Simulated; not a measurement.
# Relaxation around C on the As site in AlAs

C on the As site in AlAs, a crystal with space group F4̄3m: charge state +1, in a supercell of 54 atoms. The atoms were relaxed with r²SCAN.

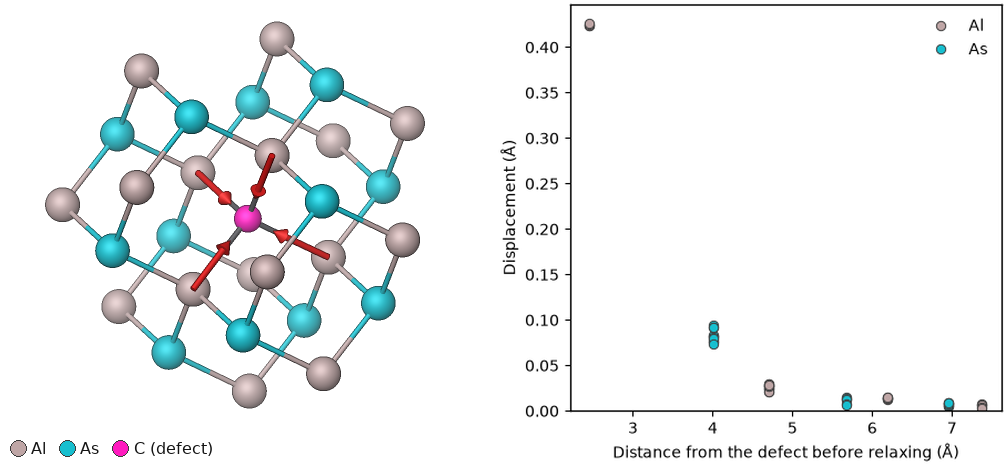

Left: the surroundings of the defect before relaxing, with arrows 4 times as long as the displacements. Right: how far each other atom moves.

The nearest neighbours of the C atom are four Al. Their distance from it shrinks from 2.46 to 2.03 Å on average. The largest displacement of another atom is 0.43 Å; beyond 6.0 Å, half the shortest distance between a defect and its periodic image, no atom moves by more than 0.02 Å.

Cost of the run (relaxation of atoms, r2SCAN, Al27As26C, 54 atoms, charge +1, k-mesh 2×2×2, cutoff 500 eV): 4.8 min of wall time on 8 threads of Arm Neoverse V2, shared host.
